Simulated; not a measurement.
# A sum rule for AlP

AlP, cubic, space group F4̄3m (No. 216), with a = 5.451 Å. The response was computed with PBE, from independent transitions between the bands, on a mesh of 10 × 10 × 10 k-points, with Gaussian lines of 0.33 eV full width.

By the Kramers–Kronig relation, ε₂ at all energies fixes ε₁ at zero, which with the ions held still is ε∞.

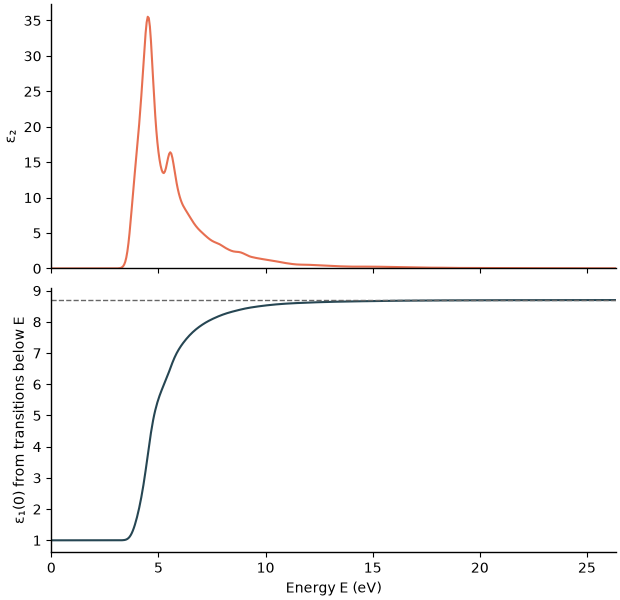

The lower curve adds up the transitions by ε₁(0) = 1 + (2/π) ∫ ε₂(E)/E dE, from zero to the energy on the axis. The dashed line marks where the run's own curve of ε₁ starts, 8.71. Half of what exceeds 1 is reached at 4.8 eV; transitions above 8 eV add 0.48. The integral ends at 8.70, within one per cent of that line. Weighted with E instead of 1/E, the same integral counts electrons: up to 26 eV it comes to 7.0 electrons for each AlP.

Local fields, left out here, as a rule lower ε∞. The attraction between electron and hole is left out; it would move strength to lower energies. Since PBE tends to underestimate gaps, a measured ε∞ is probably lower.

The run (SCF and optical response, PBE, AlP, 2 atoms, k-mesh 7×7×7, cutoff 420 eV, dense mesh 10×10×10) took 10 s on 2 threads of Arm Neoverse V1, shared host.
